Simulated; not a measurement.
# What Ag3SI (Pm-3m) distorts into, part 2 of 2

Wanted: the energy along a soft mode of Ag3SI (Pm-3m) and the structure at the end.

DFT PBEsol, scalar-relativistic, plane waves, PAW; PAW set soft_1.

So far, highest frequency on the path or at a solved wavevector (cm⁻¹): step 2 (response at finite wavevector) 312. Also lowest frequency on the path (cm⁻¹): step 2 -73.1.

### 6. Relaxation from the frozen mode

Starting from the lowest point found, all atoms and the cell are let go, so that strain and other modes of the same symmetry can join in.

File input.yaml:

```yaml
crystal:
  lattice:
    - [4.8693896485, 0.0, 0.0]
    - [0.0, 4.8693896485, 0.0]
    - [0.0, 0.0, 4.8693896485]
  atoms:
    - { symbol: Ag, position: [0.4659902385, 0.5340097615, -0.0435907074] }
    - { symbol: Ag, position: [0.0435907074, 0.5340097615, 0.5340097615] }
    - { symbol: Ag, position: [0.4659902385, -0.0435907074, 0.5340097615] }
    - { symbol: S, position: [0.5533552745, 0.4466447255, 0.4466447255] }
    - { symbol: I, position: [0.0072851828, -0.0072851828, -0.0072851828] }
kpoints:
  mp_grid: { grid: [8, 8, 8] }
hamiltonian:
  xc: pbesol
  pseudopotentials: { kind: paw, paw: { folder: soft_1 }, xc_functional: pbe }
scf:
  occupations: { method: fixed }
output:
  forces: true
  stress: true
  eigenvalues: true
relax:
  adjacent_minimum: "off"
  f_tol: 0.002
  max_steps: 120
  cell: { stress_tol: 0.03 }
```

Command:

```sh
$ dft run input.yaml --threads 4 --pin off --max-ram 10240MiB --backend cpu --events-out ev --progress --plain --runs-dir out
```

Numbers of over 12 decimals in the logs are rounded to 6 here.

What it wrote:

```text
[...]
Crystal: 5 atoms, lattice volume = 115.458 Å³
Basis set: ecut = 420 eV, 2301 PW (Γ), exchange–correlation on 72×72×72 points (8 copies of the dense FFT grid, shifted against one another)
Bands: 48, of which v1, the nominal top of the filled ones, is band 40 counted from 1 (39 counted from 0)
Symmetry: 6 space group operations
[...]
k-points: 65 of 512 (time reversal used)
[...]
SCF iter   1: F=—  HF=-30885.855386 eV  |F-HF|=—  |Δ(HF+E_count)|=         —  Δρ=4.05e-2  dr2=5.52e0  ethr=3.10e-3  ⟨swp⟩=5.0  Hψ=10475  notcnv=0  defer=372
[...]
SCF iter   9: F=-30884.363047 eV  HF=-30884.363047 eV  |F-HF|=2.26e-9  |Δ(HF+E_count)|=   1.76e-7  Δρ=3.66e-6  dr2=2.39e-8  ethr=1.25e-10  ⟨swp⟩=15.3  Hψ=18487  notcnv=0
SCF 1 converged in 9 iterations: F = -30884.363047 eV  dr2 = 2.39e-8
[...]
relax step   1: F+E_penalty+E_count = -30884.36304728 eV  Δ(F+E_penalty+E_count) = +0.000e0 eV  max|allowed force component| = 8.688e-2 eV/Å  Δτ_max = 0.0000 Å  P = -1.654 GPa  Ω = 115.458 Å³  (9 SCF iters, dr2 threshold 1.00e-7 eV, accepted)
Crystal: 5 atoms, lattice volume = 111.830 Å³
Basis set: ecut = 420 eV, 2109 PW (Γ), exchange–correlation on 72×72×72 points (8 copies of the dense FFT grid, shifted against one another)
[...]
iter 1 solved again at ethr=1.61e-5 eV; its pass at ethr=3.10e-3 eV (dr2=1.29e-2 eV) is discarded
[...]
SCF iter   6: F=-30884.389651 eV  HF=-30884.389651 eV  |F-HF|=1.03e-7  |Δ(HF+E_count)|=   8.19e-8  Δρ=1.07e-5  dr2=2.32e-7  ethr=6.25e-10  ⟨swp⟩=13.1  Hψ=18466  notcnv=0
SCF 2 converged in 6 iterations: F = -30884.389651 eV  dr2 = 2.32e-7
relax step   2: F+E_penalty+E_count = -30884.38965052 eV  Δ(F+E_penalty+E_count) = -2.660e-2 eV  max|allowed force component| = 1.123e-1 eV/Å  Δτ_max = 0.0305 Å  P = +0.242 GPa  Ω = 111.830 Å³  energy of the carried Pulay correction = +1.057e-3 eV  (6 SCF iters, dr2 threshold 5.00e-7 eV, accepted)
Crystal: 5 atoms, lattice volume = 111.902 Å³
Basis set: ecut = 420 eV, 2145 PW (Γ), exchange–correlation on 72×72×72 points (8 copies of the dense FFT grid, shifted against one another)
[...]
SCF iter   5: F=-30884.392465 eV  HF=-30884.392465 eV  |F-HF|=1.36e-9  |Δ(HF+E_count)|=   9.56e-8  Δρ=5.58e-6  dr2=4.28e-8  ethr=6.25e-10  ⟨swp⟩=4.0  Hψ=10215  notcnv=0
SCF 3 converged in 5 iterations: F = -30884.392465 eV  dr2 = 4.28e-8
relax step   3: F+E_penalty+E_count = -30884.39246511 eV  Δ(F+E_penalty+E_count) = -2.815e-3 eV  max|allowed force component| = 7.079e-2 eV/Å  Δτ_max = 0.0142 Å  P = +0.091 GPa  Ω = 111.902 Å³  energy of the carried Pulay correction = +1.036e-3 eV  (5 SCF iters, dr2 threshold 5.00e-7 eV, accepted)
[...]
relax step   4: F+E_penalty+E_count = -30884.39563370 eV  Δ(F+E_penalty+E_count) = -3.169e-3 eV  max|allowed force component| = 9.145e-3 eV/Å  Δτ_max = 0.0354 Å  P = +0.020 GPa  Ω = 111.713 Å³  energy of the carried Pulay correction = +1.092e-3 eV  (6 SCF iters, dr2 threshold 3.13e-7 eV, accepted)
[...]
relax step   5: F+E_penalty+E_count = -30884.39564758 eV  Δ(F+E_penalty+E_count) = -1.388e-5 eV  max|allowed force component| = 3.543e-3 eV/Å  Δτ_max = 0.0057 Å  P = -0.003 GPa  Ω = 111.788 Å³  energy of the carried Pulay correction = +1.070e-3 eV  (6 SCF iters, dr2 threshold 5.23e-9 eV, accepted)
[...]
relax step   6: F+E_penalty+E_count = -30884.39566059 eV  Δ(F+E_penalty+E_count) = -1.301e-5 eV  max|allowed force component| = 4.211e-3 eV/Å  Δτ_max = 0.0018 Å  P = +0.006 GPa  Ω = 111.751 Å³  energy of the carried Pulay correction = +1.081e-3 eV  (6 SCF iters, dr2 threshold 7.84e-10 eV, accepted)
[...]
relax step   7: F+E_penalty+E_count = -30884.39566417 eV  Δ(F+E_penalty+E_count) = -3.580e-6 eV  max|allowed force component| = 9.096e-5 eV/Å  Δτ_max = 0.0005 Å  P = -0.001 GPa  Ω = 111.766 Å³  energy of the carried Pulay correction = +1.076e-3 eV  (5 SCF iters, dr2 threshold 1.11e-9 eV, accepted)
[...]
SCF iter   6: F=-30884.394555 eV  HF=-30884.394555 eV  |F-HF|=3.64e-12  |Δ(HF+E_count)|=  1.09e-11  Δρ=5.89e-8  dr2=7.04e-12  ethr=1.00e-12  ⟨swp⟩=16.3  Hψ=21438  notcnv=0
SCF 8 converged in 6 iterations: F = -30884.394555 eV  dr2 = 7.04e-12
relax step   8: F+E_penalty+E_count = -30884.39455499 eV  Δ(F+E_penalty+E_count) = +1.109e-3 eV  max|allowed force component| = 1.632e-4 eV/Å  Δτ_max = 0.0000 Å  P = +0.003 GPa  Ω = 111.766 Å³  stress off target by 4.91e-3 GPa  SCF on the basis re-selected at this cell (its energy is not comparable with the rows above)  (6 SCF iters)
basis re-selected at this cell: Δ(F+E_penalty+E_count) = +1.109e-3 eV, ΔP = +0.005 GPa vs the last step (what re-selecting the basis moved, of the pressure what is left beyond the Pulay correction that the steps carried, after the strain that the cell walked since its last selection, with what the two solves' SCF thresholds leave and, on support functions, any second-order correction that the steps lacked; it is no m [...]
SCF converged after 6 iterations
Free energy (F): -30884.394555 eV
[...]
Internal energy: -30884.394555 eV  (E = F + TS)
E sigma→0 (E₀):  -30884.394555 eV
Fermi energy:    10.664248 eV
[...]
--- Forces (eV/Å), atoms counted from 1 ---
  atom   1  Ag     0.00009684    -0.00009684     0.00014693
  atom   2  Ag    -0.00014693    -0.00009684    -0.00009684
  atom   3  Ag     0.00009684     0.00014693    -0.00009684
  atom   4  S      0.00011676    -0.00011676    -0.00011676
  atom   5  I     -0.00016307     0.00016307     0.00016307
  max |Σ_I F_I| component: 4.34e-7 eV/Å
--- Stress (GPa, compression-positive) ---
        0.003338       0.001573       0.001573
        0.001573       0.003338      -0.001573
        0.001573      -0.001573       0.003338
  P = ⅓ Tr σ = 0.0033 GPa (0.033 kbar)
--- Band table (eV; the first three rows and the last of 65) ---
  k-point 0: bands = [... 36 lower, 8.3248, 9.8897, 9.8897, 10.0612, 11.4064, 12.9117, 12.9117, 17.7431, ... 4 higher]
  k-point 1: bands = [... 36 lower, 8.5470, 9.7288, 9.9099, 10.0300, 11.8044, 12.9783, 13.2778, 17.2321, ... 4 higher]
  k-point 2: bands = [... 36 lower, 8.9189, 9.5103, 9.9443, 9.9466, 12.6346, 13.1781, 14.0957, 16.3293, ... 4 higher]
  k-point 64: bands = [... 36 lower, 8.1637, 8.8721, 9.3007, 9.3007, 14.5003, 15.1773, 15.1773, 17.0427, ... 4 higher]
--- Relaxed structure (7 steps of the walk, 7 accepted, 1 SCFs on fresh bases) ---
  F+E_penalty+E_count = -30884.39455499 eV   max|allowed force component| = 1.632e-4 eV/Å   (the final SCF, on the basis selected at the relaxed cell)
  cell:  # Å, volume = 111.7656 Å³
    - [4.817083, 0.028068, 0.028068]
    - [0.028068, 4.817083, -0.028068]
    - [0.028068, -0.028068, 4.817083]
  atoms:
    - { symbol: Ag, position: [0.459528, 0.540472, -0.046840] }
    - { symbol: Ag, position: [0.046840, 0.540472, 0.540472] }
    - { symbol: Ag, position: [0.459528, -0.046840, 0.540472] }
    - { symbol: S, position: [0.562221, 0.437779, 0.437779] }
    - { symbol: I, position: [0.00809457, -0.00809457, -0.00809457] }
```

It took 69 s on 4 threads of Arm Neoverse V2, shared host; peak memory 0.59 GiB.

The steps of the relaxation:

| step | energy less that of the first step (eV) | largest force component (eV/Å) | pressure (GPa) | volume (Å³) |
| --- | --- | --- | --- | --- |
| 1 | 0.0000 | 0.0869 | -1.65 | 115.46 |
| 2 | -0.0266 | 0.1123 | 0.24 | 111.83 |
| 3 | -0.0294 | 0.0708 | 0.09 | 111.90 |
| 4 | -0.0326 | 0.0091 | 0.02 | 111.71 |
| 5 | -0.0326 | 0.0035 | 0.00 | 111.79 |
| 6 | -0.0326 | 0.0042 | 0.01 | 111.75 |
| 7 | -0.0326 | 0.0001 | 0.00 | 111.77 |
| 8* | -0.0315 | 0.0002 | 0.00 | 111.77 |

Relaxation steps marked * repeat the geometry before them on a plane-wave basis chosen anew for their cell, so energy and pressure can jump there.

The run keeps the 6 symmetry operations that it works with, so distortions that break them were not tested.

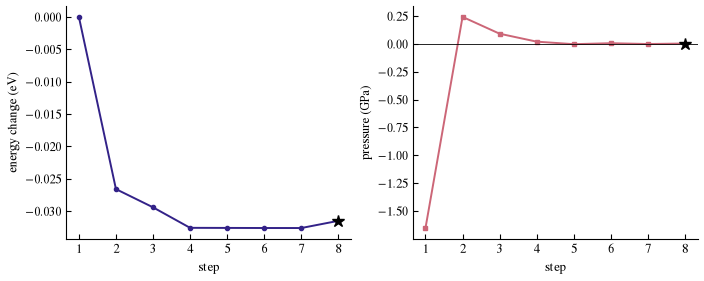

Energy and pressure along the relaxation. Stars mark steps on a basis chosen anew.

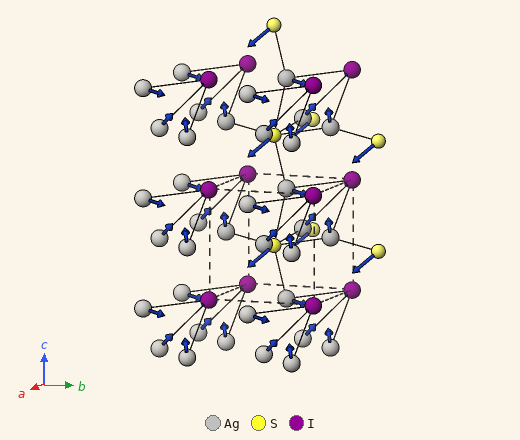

Displacements in the relaxation, exaggerated, measured against the changing cell; the longest in the cell stands for 0.07 Å. 1×1×2 cells are drawn. Some periodic images of atoms are drawn too.

| conventional cell, symmetrised | before | after | change |
| --- | --- | --- | --- |
| a (Å) | 6.886 | 6.852 | -0.5 % |
| b (Å) | 6.886 | 6.852 | -0.5 % |
| c (Å) | 8.434 | 8.246 | -2.2 % |
| volume (Å³/atom) | 23.09 | 22.35 | -3.2 % |

The atoms that moved most (Å, as changes of fractional coordinates times the final cell):

| atom | dx | dy | dz | length |
| --- | --- | --- | --- | --- |
| S4 | 0.042 | -0.042 | -0.042 | 0.073 |
| Ag3 | -0.031 | -0.016 | 0.031 | 0.047 |
| Ag2 | 0.016 | 0.031 | 0.031 | 0.047 |
| Ag1 | -0.031 | 0.031 | -0.016 | 0.047 |
| I5 | 0.004 | -0.004 | -0.004 | 0.007 |

Final coordinates:

```xyz
5
Lattice="4.8171 0.0281 0.0281 0.0281 4.8171 -0.0281 0.0281 -0.0281 4.8171" Properties=species:S:1:pos:R:3 pbc="T T T"
Ag    2.2274    2.6177   -0.2279
Ag    0.2560    2.5896    2.5896
Ag    2.2274   -0.2279    2.6177
S     2.7328    2.1123    2.1123
I     0.0385   -0.0385   -0.0385
```

This step gave:

```
pressure          : 0.003338 GPa
gap on the k-mesh : 0.7421 eV
volume per atom   : 22.35 Å³
```

The distorted start has space group R3m; the relaxation ends in R3m.

### 7. The new phase in its own primitive cell

The relaxed structure is symmetrised, reduced to its primitive cell and relaxed tightly, as its phonons need.

input.yaml, the sections that differ from step 6:

```yaml
crystal:
  lattice:
    - [3.4260392525, 1.9780246847, 2.7487341745]
    - [-3.4260392525, 1.9780246847, 2.7487341745]
    - [0.0, -3.9560493694, 2.7487341745]
  atoms:
    - { symbol: Ag, position: [0.4595278751, 0.0468400917, 0.4595278751] }
    - { symbol: Ag, position: [0.4595278751, 0.4595278751, 0.0468400917] }
    - { symbol: Ag, position: [0.0468400917, 0.4595278751, 0.4595278751] }
    - { symbol: S, position: [0.5622212252, 0.5622212252, 0.5622212252] }
    - { symbol: I, position: [0.0080945747, 0.0080945747, 0.0080945747] }
kpoints:
  mp_grid: { grid: [9, 9, 9] }
relax:
  adjacent_minimum: "off"
  f_tol: 0.001
  max_steps: 60
  cell: { stress_tol: 0.01 }
# hamiltonian, scf, output: as in step 6
```

What it wrote:

```text
[...]
Crystal: 5 atoms, lattice volume = 111.766 Å³
Basis set: ecut = 420 eV, 2145 PW (Γ), exchange–correlation on 72×72×72 points (8 copies of the dense FFT grid, shifted against one another)
Bands: 48, of which v1, the nominal top of the filled ones, is band 40 counted from 1 (39 counted from 0)
Symmetry: 6 space group operations
[...]
k-points: 85 of 729 (time reversal used)
[...]
cell:  # Å, volume = 111.7656 Å³
    - [3.426039, 1.978025, 2.7487341745]
    - [-3.426039, 1.978025, 2.7487341745]
    - [0.0, -3.956049, 2.7487341745]
  atoms:
    - { symbol: Ag, position: [0.4595278751, 0.046840, 0.459528] }
    - { symbol: Ag, position: [0.459528, 0.459528, 0.046840] }
    - { symbol: Ag, position: [0.046840, 0.4595278751, 0.459528] }
    - { symbol: S, position: [0.562221, 0.562221, 0.562221] }
    - { symbol: I, position: [0.00809457, 0.00809457, 0.00809457] }
[key lines of the parts left out:]
SCF converged after 6 iterations
Free energy (F): -30884.394559 eV
Fermi energy:    10.665666 eV
P = ⅓ Tr σ = 0.0034 GPa (0.034 kbar)
```

Run time: 26 s. Hardware: 4 threads; peak memory 0.64 GiB.

Little changed from the start: no atom moved by 0.005 Å and no cell edge by 0.1 %.

This step gave:

```yaml
pressure: 0.003373 GPa
gap_on_the_k_mesh: 0.7407 eV
direct_gap_on_mesh: 1.345 eV
```

The largest force component left is 0.28 meV/Å and the pressure is 0.003 GPa, within the tolerances set. The cell now holds 22.35 Å³/atom.

### 8. Modes of the new phase, k-mesh 9×9×9

A relaxed structure may still be a saddle point, so its zone-centre modes are computed. The response to a homogeneous field gives the Born charges and the dielectric tensor, and its change with displacement the Raman tensors.

input.yaml, as its differences from that of step 7:

```diff
@@ -19,9 +19,7 @@
 output:
-  forces: true
-  stress: true
   eigenvalues: true
-relax:
-  adjacent_minimum: "off"
-  f_tol: 0.001
-  max_steps: 60
-  cell: { stress_tol: 0.01 }
+phonons:
+  method: dfpt
+  dielectric: true
+  rigid_motions: translations
+  raman: true
```

What it wrote:

```text
Engine: dft, aarch64-unknown-linux-gnu
Pseudopotentials: kind: paw
Pseudopotential: Ag, paw, valence charge 19, recommended cutoff 420 eV (normal), soft_1/Ag.paw
Pseudopotential: S, paw, valence charge 6, recommended cutoff 420 eV (normal), soft_1/S.paw
Pseudopotential: I, paw, valence charge 17, recommended cutoff 420 eV (normal), soft_1/I.paw
Functional definition: PBEsol
  exchange = pbesol_x
  correlation = pbesol_c
Crystal: 5 atoms, lattice volume = 111.766 Å³
Basis set: ecut = 420 eV, 2145 PW (Γ), exchange–correlation on 72×72×72 points (8 copies of the dense FFT grid, shifted against one another)
Bands: 48, of which v1, the nominal top of the filled ones, is band 40 counted from 1 (39 counted from 0)
Symmetry: 6 space group operations
k-points: 365 of 729 (irreducible under 1 space group operation, time reversal used)
Non-local potential: Ag, projectors of the file, l = 0: 3, l = 1: 2, l = 2: 2, l = 3: 1
Non-local potential: S, projectors of the file, l = 0: 2, l = 1: 2, l = 2: 1
Non-local potential: I, projectors of the file, l = 0: 2, l = 1: 2, l = 2: 2, l = 3: 1
PAW form: soft (Blöchl's): semilocal exchange-correlation on the pseudo side does not see the compensation charge
PAW frozen core: Ag, regenerated for the run's functional, and the local potential with it (the file was generated under x = pbe(κ = 0.804, μ = 0.219515), c = pbe(β = 0.066725))
PAW frozen core: S, regenerated for the run's functional, and the local potential with it (the file was generated under x = pbe(κ = 0.804, μ = 0.219515), c = pbe(β = 0.066725))
PAW frozen core: I, regenerated for the run's functional, and the local potential with it (the file was generated under x = pbe(κ = 0.804, μ = 0.219515), c = pbe(β = 0.066725))
PAW one-centre angular grid: Ag, 590 points (default); XC on 64 Gauss nodes
PAW one-centre angular grid: S, 110 points (default); XC on 64 Gauss nodes
PAW one-centre angular grid: I, 590 points (default); XC on 64 Gauss nodes
Initial density: superposition of atomic densities (chi_scale 0.1, normalization cell, long waves kept (reshape's long-wave potential 0.01 eV rms))
Initial wavefunctions: pseudopotential atomic-orbital guess
Functional: x = pbesol(κ = 0.804, μ = 0.123457), c = pbesol(β = 0.046)
SCF iter   1: F=—  HF=-30885.949376 eV  |F-HF|=—  |Δ(HF+E_count)|=         —  Δρ=4.15e-2  dr2=5.68e0  ethr=3.10e-3  ⟨swp⟩=5.0  Hψ=59079  notcnv=0  defer=2142
preconditioner: auto → Resta (q_TF=auto, 2.580 Å⁻¹)  ε∞=7.2  [insulator: Δε(μ)=0.046 eV  Ē_g=9.579 eV  n_scr=26 (ndim 8)  ℏωp=23.8 eV  f_vac=0.013  ε∞_Penn≈7.2]
SCF iter   2: F=—  HF=-30884.628796 eV  |F-HF|=—  |Δ(HF+E_count)|=    1.32e0  Δρ=1.77e-2  dr2=9.18e-1  ethr=3.10e-3  ⟨swp⟩=2.7  Hψ=29912  notcnv=0  defer=2081
SCF iter   3: F=—  HF=-30884.391560 eV  |F-HF|=—  |Δ(HF+E_count)|=   2.37e-1  Δρ=5.07e-3  dr2=3.73e-2  ethr=1.15e-3  ⟨swp⟩=2.6  Hψ=28700  notcnv=0  defer=2182
SCF iter   4: F=—  HF=-30884.393976 eV  |F-HF|=—  |Δ(HF+E_count)|=   2.42e-3  Δρ=2.25e-3  dr2=5.55e-3  ethr=4.66e-5  ⟨swp⟩=2.8  Hψ=26833  notcnv=0  defer=2183
SCF iter   5: F=—  HF=-30884.394732 eV  |F-HF|=—  |Δ(HF+E_count)|=   7.56e-4  Δρ=8.31e-4  dr2=1.03e-3  ethr=6.94e-6  ⟨swp⟩=2.1  Hψ=25672  notcnv=0  defer=2185
SCF iter   6: F=—  HF=-30884.394520 eV  |F-HF|=—  |Δ(HF+E_count)|=   2.11e-4  Δρ=1.94e-4  dr2=9.87e-5  ethr=1.28e-6  ⟨swp⟩=2.0  Hψ=27494  notcnv=0  defer=2185
SCF iter   7: F=—  HF=-30884.394533 eV  |F-HF|=—  |Δ(HF+E_count)|=   1.26e-5  Δρ=5.48e-5  dr2=6.44e-6  ethr=1.23e-7  ⟨swp⟩=2.0  Hψ=26805  notcnv=0  defer=2153
SCF iter   8: F=—  HF=-30884.394558 eV  |F-HF|=—  |Δ(HF+E_count)|=   2.57e-5  Δρ=1.69e-5  dr2=3.85e-7  ethr=8.05e-9  ⟨swp⟩=2.0  Hψ=27609  notcnv=0  defer=2153
SCF iter   9: F=—  HF=-30884.394559 eV  |F-HF|=—  |Δ(HF+E_count)|=   2.29e-7  Δρ=3.82e-6  dr2=2.38e-8  ethr=4.82e-10  ⟨swp⟩=2.0  Hψ=24499  notcnv=0  defer=2153
SCF iter  10: F=—  HF=-30884.394559 eV  |F-HF|=—  |Δ(HF+E_count)|=   9.01e-9  Δρ=1.09e-6  dr2=2.05e-9  ethr=2.97e-11  ⟨swp⟩=2.0  Hψ=24889  notcnv=0  defer=2153
SCF iter  11: F=—  HF=-30884.394559 eV  |F-HF|=—  |Δ(HF+E_count)|=  1.89e-10  Δρ=4.29e-7  dr2=2.01e-10  ethr=2.56e-12  ⟨swp⟩=2.0  Hψ=26607  notcnv=0  defer=2153
SCF iter  12: F=-30884.394559 eV  HF=-30884.394559 eV  |F-HF|=1.09e-11  |Δ(HF+E_count)|=  2.18e-11  Δρ=1.24e-7  dr2=1.74e-11  ethr=1.00e-12  ⟨swp⟩=16.9  Hψ=123196  notcnv=0
SCF 1 converged in 12 iterations: F = -30884.394559 eV  dr2 = 1.74e-11
[...]
NSCF: frozen V_eff on 9 k-points
DFPT response loops at Γ: preconditioner auto → Resta (q_TF=auto, 2.580 Å⁻¹)  ε∞=9.0 (no band partly filled); β = 1.00, the filter's whole step (`scf.mixing.beta` (0.50) is not read by the response loops at its default; to damp them type it under 1.00, their step now; it binds the ground state too); Broyden in place of MSR1
── the response to a field inside a basis, on 10×10×10 k-points: an SCF that follows is theirs, and a resumed run solves both again ──
Bands: 41, of which v1, the nominal top of the filled ones, is band 40 counted from 1 (39 counted from 0)
k-points: 110
[...]
Eigensolver: Dense (110 Hₖ)
[...]
SCF 1 converged in 7 iterations: F = -30884.287952 eV  dr2 = 6.13e-11
DFPT response loops at Γ: preconditioner auto → Resta (q_TF=auto, 2.580 Å⁻¹)  ε∞=8.5 (no band partly filled); β = 1.00, the filter's whole step (`scf.mixing.beta` (0.50) is not read by the response loops at its default; to damp them type it under 1.00, their step now; it binds the ground state too); Broyden in place of MSR1
DFPT response loops at Γ: mixed as the last ones told, above
```

It took 22 min on 4 threads; peak memory 6.1 GiB.

The run was cut off at the time limit after its SCF cycle had converged; no result of it is taken.

The program's message: “Warning:”

### 9. Summary of results

| Item | Value |
| --- | --- |
| unstable mode of the parent | q = (0, 0, 0), 73i cm⁻¹ |
| depth at the lowest point sampled | 45.1 meV/atom |
| largest atomic shift at that point | 0.45 Å |
| space group reached (within 0.01 Å) | R3m |
| energy gained over the parent (first relaxation, on the mesh of the frozen mode) | 51.5 meV/atom |
| volume per atom, phase reached | 22.4 Å³ |
| gap on the k-mesh, phase reached | 0.741 eV |

**Reading.** Along this mode the structure falls into R3m, 51.5 meV/atom below the parent. At the parent's cell the well is 45.15 meV/atom deep on the steps tried, with its lowest point at a shift of 0.45 Å. Relaxing atoms and cell changes the gain by +6.30 meV/atom against the lowest step (energies at zero smearing). The modes of the phase reached were not computed on this path. Of the 3 patterns followed to their end from this parent, this one ends 12.3 meV/atom above the lowest, P4mm. Each path keeps the symmetry of its pattern, so a lower phase may lie along a pattern not tried. Spin-orbit coupling is left out, which can matter for the heavy elements here. The PAW files were made for PBE and serve the other functionals too.

[Logs are printed without paths, hosts, clocks, repeated set-up lines and the standing remarks that a program may print on its own settings, such as how far it seeks lower states.]

[Hosts, paths, dates, database ids (printed as entryN), source tags and the programs' standing remarks are cut or masked in the printed files.]
